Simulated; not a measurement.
## EuGa3Cu: geometry relaxation (part 1 of 2)

- system: EuGa3Cu (5 atoms in the cell)
- method: DFT PBE, scalar-relativistic, plane waves, PAW, spin-polarised

The structure derives from an entry of the Crystallography Open Database. Figures and captions count atoms from 1; the log counts them from 0 in places.

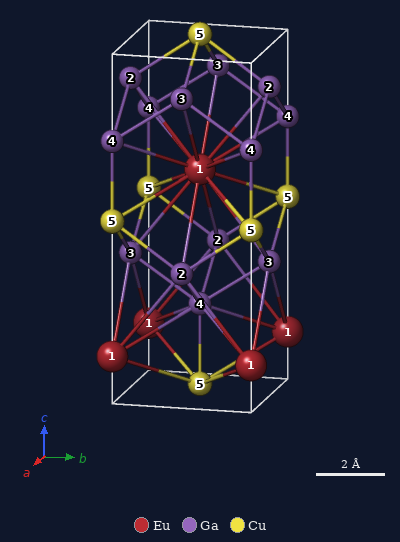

Fig. 1: The starting structure (ball-and-stick view of the cell 2 times as large as that of the calculation, set on its symmetry axes, seen slightly off an axis; atoms are numbered from 1 in the order of the input). An atom can appear more than once, as a periodic image.

### Input
```yaml
crystal:
  lattice:
    - [-2.13652448, 2.13652448, 5.36265688]
    - [2.13652448, -2.13652448, 5.36265688]
    - [2.13652448, 2.13652448, -5.36265688]
  atoms:
    - { symbol: Eu, position: [0.1352, 0.1352, 0.0], spin: 7.39 }
    - { symbol: Ga, position: [0.884, 0.384, 0.5] }
    - { symbol: Ga, position: [0.384, 0.884, 0.5] }
    - { symbol: Ga, position: [0.75099, 0.75099, 0.0] }
    - { symbol: Cu, position: [0.52181, 0.52181, 0.0] }
basis:
  ecutwfc: 420
kpoints:
  mp_grid: { grid: [6, 6, 6] }
hamiltonian:
  xc: pbe
scf:
  occupations: { method: gaussian, width: 0.1 }
output:
  forces: true
  stress: true
  eigenvalues: true
  populations: true
  hubbard: { sites: [{ species: Eu, l: f }] }
magnetization:
  spin_polarized: true
relax:
  adjacent_minimum: "off"
  f_tol: 0.05
  max_steps: 80
  cell: { stress_tol: 0.5 }
```

Launch command:
```bash
dft run input.yaml --threads 8 --pin off --max-ram 14336MiB --backend cpu --events-out ev --progress --plain --runs-dir out
```

### Log
```
Warning: where an SCF of this run starts from atoms to list the orders of its open shells, Eu (site 0, from 0) starts with 6.32 μB on its 4f shell and 0.68 μB on its 5d shell, in the place of the 7.39 μB that the deck gives it: its open shells can hold no more by Hund's first rule. To start from spheres of the given moment, type scf.initial_density.shell_occupations: []
basis.fft_grid_basis auto: the FFT boxes are laid along the combinations [[1, 0, 1], [0, 1, 1], [0, 0, 1]] of the cell's own vectors, 4.273, 4.273 and 6.155 Å long. The dense box has 30×30×45 points. Along the cell's own vectors, as sized, it would have 45×45×45, 2.25 times as many. Of the 8 symmetry operations that the crystal satisfies within crystal.symmetry.tolerance (time reversal apart; of a slab, those that keep its plane) the dense box along the cell's own vectors carries 8, and the one as laid loses 6 of those. basis.fft_grid_basis: typed keeps the cell's own vectors: state it where this run's energies or levels are differenced outside the engine with another run's, or held beside a run that keeps those vectors.
Eu: projections on atomic orbitals take those of the free atom [Kr 4d10] 4f7 5s2 5p6 5d0 6s2, of charge +0.00 (hamiltonian.pseudopotentials.projection_atoms); the dataset's partial waves leave at most 1.0e-3 of an orbital's norm unspanned inside its sphere
Engine: dft, aarch64-unknown-linux-gnu
Pseudopotentials: kind: paw
Pseudopotential: Eu, paw, valence charge 17, recommended cutoff 420 eV (normal), Eu.paw
Pseudopotential: Ga, paw, valence charge 13, recommended cutoff 420 eV (normal), Ga.paw
Pseudopotential: Cu, paw, valence charge 19, recommended cutoff 420 eV (normal), Cu.paw
Functional definition: PBE
  parameter kappa = 0.804
  parameter beta = 0.06672455060314922
  exchange = pbe_x(kappa = kappa, mu = beta*pi^2/3)
  correlation = pbe_c(beta = beta)
Crystal: 5 atoms, lattice volume = 97.916 Å³
Basis set: ecut = 420 eV, 1929 PW (Γ), FFT grids on a1+a3, a2+a3, a3, exchange–correlation on 60×60×90 points (8 copies of the dense FFT grid, shifted against one another)
Bands: 50, of which v1, the nominal top of the filled ones, is band 38 counted from 1 (37 counted from 0)
Symmetry: 8 space group operations
Space group: I4mm (ITA 107), of the structure as read, at distance tolerance 4.6e-5 Å
Magnetic group: BNS 107.227 (UNI 887), of the structure as read, at distance tolerance 4.6e-5 Å
k-points: 30 of 216 (time reversal used)
Non-local potential: Eu, projectors of the file, l = 0: 3, l = 1: 2, l = 2: 2, l = 3: 3
Non-local potential: Ga, projectors of the file, l = 0: 2, l = 1: 2, l = 2: 3, l = 3: 1
Non-local potential: Cu, projectors of the file, l = 0: 3, l = 1: 2, l = 2: 3, l = 3: 1
PAW form: soft (Blöchl's): semilocal exchange-correlation on the pseudo side does not see the compensation charge
PAW one-centre angular grid: Eu, 590 points (default); XC on 64 Gauss nodes
PAW one-centre angular grid: Ga, 590 points (default); XC on 64 Gauss nodes
PAW one-centre angular grid: Cu, 590 points (default); XC on 64 Gauss nodes
Initial density: superposition of atomic densities (chi_scale 0.1, normalization cell)
Starting moments: Σ|m| = 7.39 μB on 1 of 5 sites
Initial wavefunctions: pseudopotential atomic-orbital guess
Functional: x = pbe(κ = 0.804, μ = 0.2195149727645171), c = pbe(β = 0.06672455060314922)
SCF iter   1: F=—  HF=-26744.217073 eV  |F-HF|=—  |Δ(HF+E_count)|=         —  Δρ=1.04e-1 (↑1.04e-1 ↓9.60e-2)  dr2=3.00e1  dr2_m=3.24e-1  M=6.761 μB ∫|m|=6.969 μB  β_m=0.30  ethr=3.10e-3  ⟨swp⟩=6.3  Hψ=9927  notcnv=0
Mixer restart at iter 1: flushing history
preconditioner: auto → Kerker (q_TF=auto, 2.610 Å⁻¹)  [metal: Δε(μ)=0.015 eV  Ē_g=13.119 eV  σ=0.100 eV  W_gap=0.09  n_scr=32 (ndim 8)  ℏωp=30.3 eV  f_vac=0.000  D(μ)=7.50/eV (n_scr^D=78)]
spin=Collinear: Kerker preconditioning applied to the charge; magnetization (m = ρ↑ − ρ↓) channel mixes plain (no charge-response kernel on spin).
SCF iter   2: F=—  HF=-26743.871681 eV  |F-HF|=—  |Δ(HF+E_count)|=   3.45e-1  Δρ=4.58e-2 (↑4.58e-2 ↓4.32e-2)  dr2=3.82e0  dr2_m=1.12e-1  M=6.688 μB ∫|m|=6.801 μB  β_m=0.26  ethr=3.10e-3  ⟨swp⟩=3.0  Hψ=7551  notcnv=0  defer=197
SCF iter   3: F=—  HF=-26742.581367 eV  |F-HF|=—  |Δ(HF+E_count)|=    1.29e0  Δρ=1.68e-2 (↑1.68e-2 ↓1.27e-2)  dr2=2.84e-1  dr2_m=9.13e-2  M=6.712 μB ∫|m|=6.828 μB  β_m=0.43  ethr=3.10e-3  ⟨swp⟩=2.2  Hψ=6302  notcnv=0  defer=189
SCF iter   4: F=—  HF=-26742.690093 eV  |F-HF|=—  |Δ(HF+E_count)|=   1.09e-1  Δρ=1.46e-2 (↑1.46e-2 ↓1.25e-2)  dr2=5.03e-1  dr2_m=2.74e-2  M=6.743 μB ∫|m|=6.869 μB  β_m=0.69  ethr=3.79e-4  ⟨swp⟩=2.4  Hψ=6375  notcnv=0  defer=186
SCF iter   5: F=—  HF=-26742.817031 eV  |F-HF|=—  |Δ(HF+E_count)|=   1.27e-1  Δρ=7.04e-3 (↑7.04e-3 ↓5.97e-3)  dr2=1.18e-1  dr2_m=2.29e-3  M=6.815 μB ∫|m|=6.937 μB  β_m=0.85  ethr=3.79e-4  ⟨swp⟩=2.5  Hψ=5737  notcnv=0  defer=186
SCF iter   6: F=—  HF=-26742.850410 eV  |F-HF|=—  |Δ(HF+E_count)|=         —  Δρ=3.72e-3 (↑3.72e-3 ↓3.06e-3)  dr2=2.82e-2  dr2_m=8.05e-4  M=6.851 μB ∫|m|=6.970 μB  β_m=0.85  ethr=1.57e-4  ⟨swp⟩=2.6  Hψ=6256  notcnv=0  defer=195
Mixer restart at iter 6: flushing history
SCF iter   7: F=—  HF=-26742.863097 eV  |F-HF|=—  |Δ(HF+E_count)|=   1.27e-2  Δρ=5.84e-3 (↑5.84e-3 ↓4.64e-3)  dr2=6.30e-2  dr2_m=2.55e-3  M=6.875 μB ∫|m|=6.996 μB  β_m=0.62  ethr=3.76e-5  ⟨swp⟩=2.5  Hψ=5909  notcnv=0  defer=195
SCF iter   8: F=—  HF=-26742.834138 eV  |F-HF|=—  |Δ(HF+E_count)|=   2.90e-2  Δρ=1.43e-3 (↑1.43e-3 ↓8.54e-4)  dr2=6.07e-3  dr2_m=2.18e-4  M=6.870 μB ∫|m|=6.989 μB  β_m=0.62  ethr=3.76e-5  ⟨swp⟩=2.0  Hψ=6278  notcnv=0  defer=195
SCF iter   9: F=—  HF=-26742.833007 eV  |F-HF|=—  |Δ(HF+E_count)|=   1.13e-3  Δρ=6.73e-4 (↑6.73e-4 ↓6.46e-4)  dr2=1.71e-3  dr2_m=5.28e-6  M=6.868 μB ∫|m|=6.987 μB  β_m=0.65  ethr=8.10e-6  ⟨swp⟩=2.0  Hψ=5126  notcnv=0  defer=195
SCF iter  10: F=—  HF=-26742.832621 eV  |F-HF|=—  |Δ(HF+E_count)|=   3.86e-4  Δρ=3.78e-4 (↑3.78e-4 ↓3.61e-4)  dr2=4.34e-4  dr2_m=5.19e-7  M=6.871 μB ∫|m|=6.990 μB  β_m=0.83  ethr=2.29e-6  ⟨swp⟩=2.0  Hψ=5015  notcnv=0  defer=195
SCF iter  11: F=—  HF=-26742.832636 eV  |F-HF|=—  |Δ(HF+E_count)|=   1.55e-5  Δρ=3.42e-4 (↑3.42e-4 ↓1.72e-4)  dr2=1.32e-4  dr2_m=1.90e-5  M=6.869 μB ∫|m|=6.988 μB  β_m=0.65  ethr=5.78e-7  ⟨swp⟩=2.0  Hψ=4997  notcnv=0  defer=195
SCF iter  12: F=—  HF=-26742.832605 eV  |F-HF|=—  |Δ(HF+E_count)|=   3.12e-5  Δρ=1.14e-4 (↑1.14e-4 ↓7.95e-5)  dr2=1.88e-5  dr2_m=1.19e-6  M=6.869 μB ∫|m|=6.987 μB  β_m=0.82  ethr=1.75e-7  ⟨swp⟩=2.0  Hψ=5011  notcnv=0  defer=195
SCF iter  13: F=—  HF=-26742.828963 eV  |F-HF|=—  |Δ(HF+E_count)|=   3.64e-3  Δρ=9.85e-5 (↑9.85e-5 ↓4.94e-5)  dr2=1.50e-5  dr2_m=1.41e-6  M=6.869 μB ∫|m|=6.987 μB  β_m=0.91  ethr=2.51e-8  ⟨swp⟩=2.0  Hψ=4157  notcnv=0  defer=195
SCF iter  14: F=—  HF=-26742.828969 eV  |F-HF|=—  |Δ(HF+E_count)|=   6.40e-6  Δρ=1.29e-5 (↑1.29e-5 ↓8.22e-6)  dr2=7.54e-7  dr2_m=2.13e-8  M=6.868 μB ∫|m|=6.986 μB  β_m=0.89  ethr=2.01e-8  ⟨swp⟩=2.0  Hψ=5011  notcnv=0  defer=195
SCF iter  15: F=—  HF=-26742.828969 eV  |F-HF|=—  |Δ(HF+E_count)|=   3.17e-8  Δρ=1.04e-5 (↑1.04e-5 ↓6.57e-6)  dr2=3.04e-7  dr2_m=1.43e-8  M=6.868 μB ∫|m|=6.986 μB  β_m=0.76  ethr=1.00e-9  ⟨swp⟩=2.0  Hψ=4640  notcnv=0  defer=195
SCF iter  16: F=—  HF=-26742.828969 eV  |F-HF|=—  |Δ(HF+E_count)|=   6.09e-8  Δρ=4.27e-6 (↑4.27e-6 ↓3.07e-6)  dr2=7.03e-8  dr2_m=2.13e-9  M=6.868 μB ∫|m|=6.986 μB  β_m=0.74  ethr=4.05e-10  ⟨swp⟩=2.0  Hψ=4787  notcnv=0  defer=195
SCF iter  17: F=-26742.828969 eV  HF=-26742.828969 eV  |F-HF|=1.62e-8  |Δ(HF+E_count)|=   1.95e-8  Δρ=3.37e-6 (↑3.37e-6 ↓1.84e-6)  dr2=1.75e-8  dr2_m=1.73e-9  M=6.868 μB ∫|m|=6.986 μB  ethr=9.37e-11  ⟨swp⟩=9.2  Hψ=13652  notcnv=0
SCF 1 converged in 17 iterations: F = -26742.828969 eV  dr2 = 1.75e-8
  greatest PAW one-centre occupation: 1.000 electrons in one spin orbital (limit 2), on the Cu atom at site 4 (counted from 0), in its partial waves of l = 0
relax step   1: F+E_penalty+E_count = -26742.82896907 eV  Δ(F+E_penalty+E_count) = +0.000e0 eV  max|allowed force component| = 1.004e0 eV/Å  Δτ_max = 0.0000 Å  P = -0.579 GPa  Ω = 97.916 Å³  (17 SCF iters, dr2 threshold 1.00e-7 eV, accepted)
Crystal: 5 atoms, lattice volume = 96.743 Å³
Basis set: ecut = 420 eV, 1897 PW (Γ), FFT grids on a1+a3, a2+a3, a3, exchange–correlation on 60×60×90 points (8 copies of the dense FFT grid, shifted against one another)
Initial density: handed on by an earlier stage of this run
Starting moments: Σ|m| = 7.39 μB on 1 of 5 sites; this step starts from the density that it was given
Initial wavefunctions: those handed on with the density
iter 1 solved again at ethr=5.19e-5 eV; its pass at ethr=3.10e-3 eV (dr2=3.89e-2 eV) is discarded
SCF iter   1: F=—  HF=-26742.954568 eV  |F-HF|=—  |Δ(HF+E_count)|=         —  Δρ=5.45e-3 (↑5.45e-3 ↓4.90e-3)  dr2=3.90e-2  dr2_m=1.04e-2  M=6.870 μB ∫|m|=6.985 μB  β_m=0.30  ethr=5.19e-5  ⟨swp⟩=1.0  Hψ=13327  notcnv=0
preconditioner: auto → Kerker (q_TF=auto, 2.615 Å⁻¹)  [metal: Δε(μ)=0.048 eV  Ē_g=13.650 eV  σ=0.100 eV  W_gap=0.27  n_scr=32 (ndim 8)  ℏωp=30.4 eV  f_vac=0.000  D(μ)=3.29/eV (n_scr^D=32)]
spin=Collinear: Kerker preconditioning applied to the charge; magnetization (m = ρ↑ − ρ↓) channel mixes plain (no charge-response kernel on spin).
SCF iter   2: F=—  HF=-26742.952892 eV  |F-HF|=—  |Δ(HF+E_count)|=   1.68e-3  Δρ=3.30e-3 (↑3.30e-3 ↓3.02e-3)  dr2=1.54e-2  dr2_m=5.24e-3  M=6.869 μB ∫|m|=6.982 μB  β_m=0.38  ethr=5.19e-5  ⟨swp⟩=2.0  Hψ=3368  notcnv=0
SCF iter   3: F=—  HF=-26742.952788 eV  |F-HF|=—  |Δ(HF+E_count)|=   1.04e-4  Δρ=2.27e-3 (↑2.27e-3 ↓2.12e-3)  dr2=8.81e-3  dr2_m=2.20e-3  M=6.866 μB ∫|m|=6.980 μB  β_m=0.60  ethr=2.06e-5  ⟨swp⟩=2.0  Hψ=3287  notcnv=0
SCF iter   4: F=—  HF=-26742.952564 eV  |F-HF|=—  |Δ(HF+E_count)|=   2.24e-4  Δρ=5.68e-4 (↑5.68e-4 ↓4.90e-4)  dr2=1.25e-3  dr2_m=1.82e-5  M=6.860 μB ∫|m|=6.973 μB  β_m=0.80  ethr=1.17e-5  ⟨swp⟩=2.1  Hψ=4856  notcnv=0
SCF iter   5: F=—  HF=-26742.952551 eV  |F-HF|=—  |Δ(HF+E_count)|=   1.25e-5  Δρ=1.15e-4 (↑1.15e-4 ↓1.14e-4)  dr2=7.85e-5  dr2_m=5.82e-7  M=6.856 μB ∫|m|=6.969 μB  β_m=0.72  ethr=1.67e-6  ⟨swp⟩=2.3  Hψ=4606  notcnv=0
SCF iter   6: F=—  HF=-26742.952522 eV  |F-HF|=—  |Δ(HF+E_count)|=   2.96e-5  Δρ=1.32e-4 (↑1.32e-4 ↓6.98e-5)  dr2=4.20e-5  dr2_m=2.79e-6  M=6.855 μB ∫|m|=6.968 μB  β_m=0.78  ethr=1.05e-7  ⟨swp⟩=2.0  Hψ=5077  notcnv=0
SCF iter   7: F=—  HF=-26742.952526 eV  |F-HF|=—  |Δ(HF+E_count)|=   3.82e-6  Δρ=5.19e-5 (↑5.19e-5 ↓4.73e-5)  dr2=9.11e-6  dr2_m=5.80e-8  M=6.855 μB ∫|m|=6.968 μB  β_m=0.89  ethr=5.60e-8  ⟨swp⟩=2.0  Hψ=4999  notcnv=0
SCF iter   8: F=—  HF=-26742.952524 eV  |F-HF|=—  |Δ(HF+E_count)|=   1.13e-6  Δρ=1.75e-5 (↑1.75e-5 ↓1.10e-5)  dr2=1.25e-6  dr2_m=4.48e-8  M=6.855 μB ∫|m|=6.967 μB  β_m=0.84  ethr=1.21e-8  ⟨swp⟩=2.1  Hψ=5001  notcnv=0
SCF iter   9: F=—  HF=-26742.952524 eV  |F-HF|=—  |Δ(HF+E_count)|=   3.21e-7  Δρ=1.96e-5 (↑1.96e-5 ↓1.29e-5)  dr2=5.71e-7  dr2_m=5.19e-8  M=6.855 μB ∫|m|=6.967 μB  β_m=0.77  ethr=1.66e-9  ⟨swp⟩=2.0  Hψ=5072  notcnv=0
SCF iter  10: F=—  HF=-26742.952524 eV  |F-HF|=—  |Δ(HF+E_count)|=   2.56e-8  Δρ=1.10e-5 (↑1.10e-5 ↓8.07e-6)  dr2=2.14e-7  dr2_m=1.17e-8  M=6.855 μB ∫|m|=6.967 μB  β_m=0.86  ethr=7.61e-10  ⟨swp⟩=2.0  Hψ=4440  notcnv=0
SCF iter  11: F=—  HF=-26742.952524 eV  |F-HF|=—  |Δ(HF+E_count)|=   4.68e-8  Δρ=1.00e-5 (↑1.00e-5 ↓8.18e-6)  dr2=2.15e-7  dr2_m=6.38e-9  M=6.855 μB ∫|m|=6.968 μB  β_m=0.73  ethr=2.86e-10  ⟨swp⟩=2.0  Hψ=5250  notcnv=0
SCF iter  12: F=—  HF=-26742.952524 eV  |F-HF|=—  |Δ(HF+E_count)|=   9.34e-9  Δρ=5.01e-6 (↑5.01e-6 ↓2.84e-6)  dr2=4.63e-8  dr2_m=3.32e-9  M=6.855 μB ∫|m|=6.968 μB  β_m=0.86  ethr=2.86e-10  ⟨swp⟩=2.0  Hψ=3312  notcnv=0
SCF iter  13: F=-26742.952524 eV  HF=-26742.952524 eV  |F-HF|=6.09e-8  |Δ(HF+E_count)|=   8.50e-9  Δρ=6.97e-6 (↑6.97e-6 ↓6.60e-7)  dr2=5.64e-8  dr2_m=1.05e-8  M=6.855 μB ∫|m|=6.968 μB  ethr=6.18e-11  ⟨swp⟩=3.4  Hψ=9443  notcnv=0
SCF 2 converged in 13 iterations: F = -26742.952524 eV  dr2 = 5.64e-8
relax step   2: F+E_penalty+E_count = -26742.95252404 eV  Δ(F+E_penalty+E_count) = -1.236e-1 eV  max|allowed force component| = 3.769e-1 eV/Å  Δτ_max = 0.0714 Å  P = -0.230 GPa  Ω = 96.743 Å³  energy of the carried Pulay correction = +4.917e-4 eV  (13 SCF iters, dr2 threshold 5.00e-7 eV, accepted)
Crystal: 5 atoms, lattice volume = 96.083 Å³
Basis set: ecut = 420 eV, 1865 PW (Γ), FFT grids on a1+a3, a2+a3, a3, exchange–correlation on 60×60×90 points (8 copies of the dense FFT grid, shifted against one another)
iter 1 solved again at ethr=5.06e-5 eV; its pass at ethr=3.10e-3 eV (dr2=3.80e-2 eV) is discarded
SCF iter   1: F=—  HF=-26742.820589 eV  |F-HF|=—  |Δ(HF+E_count)|=         —  Δρ=2.03e-2 (↑2.03e-2 ↓1.74e-2)  dr2=3.80e-2  dr2_m=2.99e-1  M=6.834 μB ∫|m|=6.964 μB  β_m=0.30  ethr=5.06e-5  ⟨swp⟩=1.0  Hψ=13105  notcnv=0
preconditioner: auto → Kerker (q_TF=auto, 2.618 Å⁻¹)  [metal: Δε(μ)=0.039 eV  Ē_g=13.680 eV  σ=0.100 eV  W_gap=0.21  n_scr=32 (ndim 8)  ℏωp=30.5 eV  f_vac=0.000  D(μ)=3.25/eV (n_scr^D=32)]
spin=Collinear: Kerker preconditioning applied to the charge; magnetization (m = ρ↑ − ρ↓) channel mixes plain (no charge-response kernel on spin).
SCF iter   2: F=—  HF=-26742.897716 eV  |F-HF|=—  |Δ(HF+E_count)|=   7.71e-2  Δρ=1.44e-2 (↑1.44e-2 ↓1.25e-2)  dr2=1.25e-2  dr2_m=1.56e-1  M=6.833 μB ∫|m|=6.961 μB  β_m=0.63  ethr=5.06e-5  ⟨swp⟩=2.0  Hψ=4885  notcnv=0
SCF iter   3: F=—  HF=-26743.021631 eV  |F-HF|=—  |Δ(HF+E_count)|=   1.24e-1  Δρ=9.66e-3 (↑9.66e-3 ↓9.47e-3)  dr2=2.12e-1  dr2_m=3.51e-3  M=6.822 μB ∫|m|=6.959 μB  β_m=0.45  ethr=1.66e-5  ⟨swp⟩=3.1  Hψ=6828  notcnv=0
SCF iter   4: F=—  HF=-26742.983598 eV  |F-HF|=—  |Δ(HF+E_count)|=   3.80e-2  Δρ=5.92e-4 (↑5.87e-4 ↓5.92e-4)  dr2=8.50e-4  dr2_m=8.56e-5  M=6.825 μB ∫|m|=6.955 μB  β_m=0.71  ethr=1.66e-5  ⟨swp⟩=2.1  Hψ=6236  notcnv=0  defer=170
SCF iter   5: F=—  HF=-26742.983656 eV  |F-HF|=—  |Δ(HF+E_count)|=   5.81e-5  Δρ=3.05e-4 (↑3.05e-4 ↓2.89e-4)  dr2=2.92e-4  dr2_m=6.77e-6  M=6.824 μB ∫|m|=6.953 μB  β_m=0.84  ethr=1.13e-6  ⟨swp⟩=2.0  Hψ=4318  notcnv=0  defer=169
SCF iter   6: F=—  HF=-26742.983630 eV  |F-HF|=—  |Δ(HF+E_count)|=   2.56e-5  Δρ=1.51e-4 (↑1.51e-4 ↓4.95e-5)  dr2=3.95e-5  dr2_m=4.10e-6  M=6.822 μB ∫|m|=6.951 μB  β_m=0.78  ethr=3.89e-7  ⟨swp⟩=2.3  Hψ=4559  notcnv=0  defer=166
SCF iter   7: F=—  HF=-26742.983634 eV  |F-HF|=—  |Δ(HF+E_count)|=   3.69e-6  Δρ=3.83e-5 (↑3.83e-5 ↓3.82e-5)  dr2=8.04e-6  dr2_m=6.81e-8  M=6.822 μB ∫|m|=6.951 μB  β_m=0.88  ethr=5.27e-8  ⟨swp⟩=2.0  Hψ=4728  notcnv=0  defer=166
SCF iter   8: F=—  HF=-26742.983635 eV  |F-HF|=—  |Δ(HF+E_count)|=   9.97e-7  Δρ=4.56e-5 (↑4.56e-5 ↓4.14e-5)  dr2=5.54e-6  dr2_m=8.73e-8  M=6.821 μB ∫|m|=6.951 μB  β_m=0.84  ethr=1.07e-8  ⟨swp⟩=2.0  Hψ=4967  notcnv=0  defer=166
SCF iter   9: F=—  HF=-26742.983635 eV  |F-HF|=—  |Δ(HF+E_count)|=   5.62e-7  Δρ=9.16e-6 (↑9.16e-6 ↓8.91e-6)  dr2=2.90e-7  dr2_m=1.23e-9  M=6.821 μB ∫|m|=6.950 μB  β_m=0.86  ethr=7.38e-9  ⟨swp⟩=2.0  Hψ=4991  notcnv=0  defer=166
SCF iter  10: F=—  HF=-26742.983635 eV  |F-HF|=—  |Δ(HF+E_count)|=   3.02e-9  Δρ=1.88e-5 (↑1.88e-5 ↓9.17e-6)  dr2=6.49e-7  dr2_m=5.71e-8  M=6.821 μB ∫|m|=6.950 μB  β_m=0.76  ethr=3.87e-10  ⟨swp⟩=2.0  Hψ=4812  notcnv=0  defer=166
SCF iter  11: F=—  HF=-26742.983634 eV  |F-HF|=—  |Δ(HF+E_count)|=   1.05e-7  Δρ=3.81e-6 (↑3.81e-6 ↓2.02e-6)  dr2=1.83e-8  dr2_m=2.99e-9  M=6.821 μB ∫|m|=6.950 μB  β_m=0.88  ethr=3.87e-10  ⟨swp⟩=2.0  Hψ=4890  notcnv=0  defer=166
SCF iter  12: F=-26742.983634 eV  HF=-26742.983635 eV  |F-HF|=4.66e-7  |Δ(HF+E_count)|=   4.48e-8  Δρ=2.07e-5 (↑2.07e-5 ↓2.02e-6)  dr2=4.53e-7  dr2_m=9.24e-8  M=6.821 μB ∫|m|=6.951 μB  ethr=2.44e-11  ⟨swp⟩=6.9  Hψ=10916  notcnv=0
SCF 3 converged in 12 iterations: F = -26742.983634 eV  dr2 = 4.53e-7
relax step   3: F+E_penalty+E_count = -26742.98363405 eV  Δ(F+E_penalty+E_count) = -3.111e-2 eV  max|allowed force component| = 4.790e-2 eV/Å  Δτ_max = 0.0531 Å  P = +0.211 GPa  Ω = 96.083 Å³  energy of the carried Pulay correction = +7.705e-4 eV  (12 SCF iters, dr2 threshold 5.00e-7 eV, accepted)
Initial wavefunctions: pseudopotential atomic-orbital guess (no wavefunctions were taken with the density)
iter 1 solved again at ethr=5.74e-8 eV; its pass at ethr=3.10e-3 eV (dr2=4.31e-5 eV) is discarded
```

Timing: the PBE cell relaxation behind this (5 atoms in its input) took 25 s of wall time on 8 threads of Arm Neoverse V2, with a peak memory of 0.71 GiB. The host was shared with other jobs. The program was a development build.
